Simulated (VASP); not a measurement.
# Excitons in the absorption of SiO₂

Quartz (SiO₂), trigonal, space group P3₁21 (No. 152); a = 4.916 Å and c = 5.409 Å. VASP solved the Bethe–Salpeter equation on G₀W₀ levels that start from LDA, with 5 filled and 5 empty bands. The dashed curve leaves the interaction of electron and hole out. All lines were widened by a Gaussian of 0.73 eV.

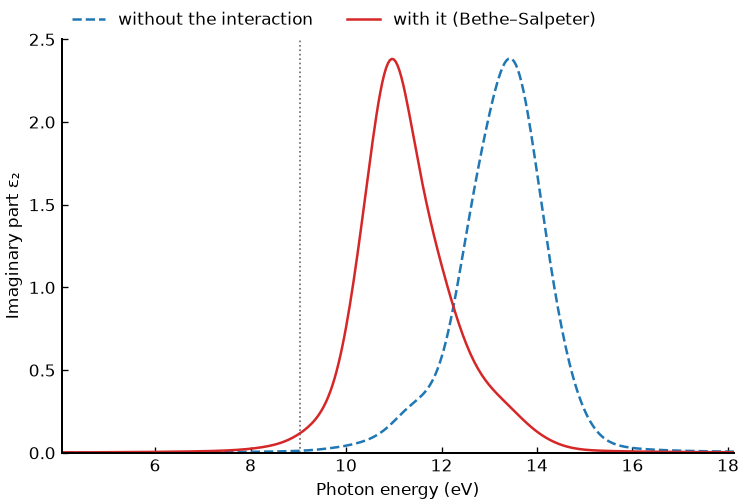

The dotted line marks the smallest vertical gap on the mesh, 9.04 eV. The run's lowest bright exciton lies at 8.04 eV, 1.00 eV below that gap: an electron and a hole bound to each other. The wide lines of the plot merge it with its neighbours. The interaction adds strength to the first part of the spectrum.

On a mesh of 6 × 6 × 4 k-points a binding energy isn't settled, but the trend is clear. Only the bands nearest the gap take part, so both curves lack strength, most of all at high energy.

Unless a measurement is named, the values are calculated.

Measured cost of this study's runs, whether or not they are used above (VASP, LDA, SiO2, 9 atoms, k-mesh 6×6×4, cutoff 440 eV), all on 8 MPI ranks of Intel Xeon Platinum 8559C (Emerald Rapids), shared host:

| run | bands | screening cutoff | runs | wall time |
| --- | --- | --- | --- | --- |
| SCF and bands | – | – | 1 | 29 s |
| empty bands | – | – | 1 | 84 s |
| ALGO = BSE | 264 | 100 eV | 2 | 9.2 to 32 s each |

Each time is that of one step. Some steps read the files of earlier runs, which need not all be listed here.
